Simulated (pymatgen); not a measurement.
# BaRh₂As₂ seen with X-rays and with neutrons

BaRh₂As₂, tetragonal, space group I4/mmm (No. 139); a = 4.061 Å and c = 13.060 Å (computed by DFT). The two patterns below are simulations from the same structure, for Co Kα radiation (1.7903 Å) and neutrons of 2.0775 Å (without magnetic scattering). The axis Q = 4π sin θ/λ doesn’t depend on the wavelength, so lines of the same planes stand at the same place.

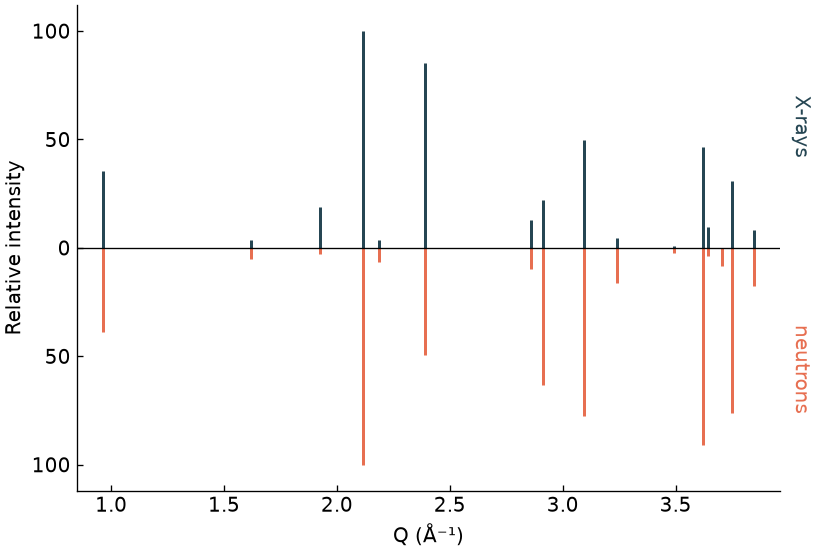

(103), at d = 2.970 Å, is the strongest line with both in the range shown. (213) goes from 31 % with X-rays to 76 % with neutrons. (112) goes from 85 % with X-rays to 50 % with neutrons. X-rays scatter from electrons, so Ba with 56 of them outweighs As with 33, and the atoms' scattering falls off towards high Q. Neutrons scatter from nuclei, without such a fall-off, and with scattering lengths that have nothing to do with the number of electrons: 5.1 fm for Ba, 5.9 fm for Rh and 6.6 fm for As. The X-ray pattern was computed with B factors of 0.8 to 1.2 Å², the neutron pattern with the atoms at rest. Both patterns are scaled to their strongest line in the range shown; lines under about 0.5 % are missing.

Wall times of the underlying runs (pymatgen, BaAs2Rh2), all on 1 thread of Intel Xeon Platinum 8259CL at 2.50GHz (Skylake/Cascade Lake), shared host:

| run | wall time |
| --- | --- |
| X-ray powder pattern | 1.9 s |
| neutron powder pattern | 1.8 s |
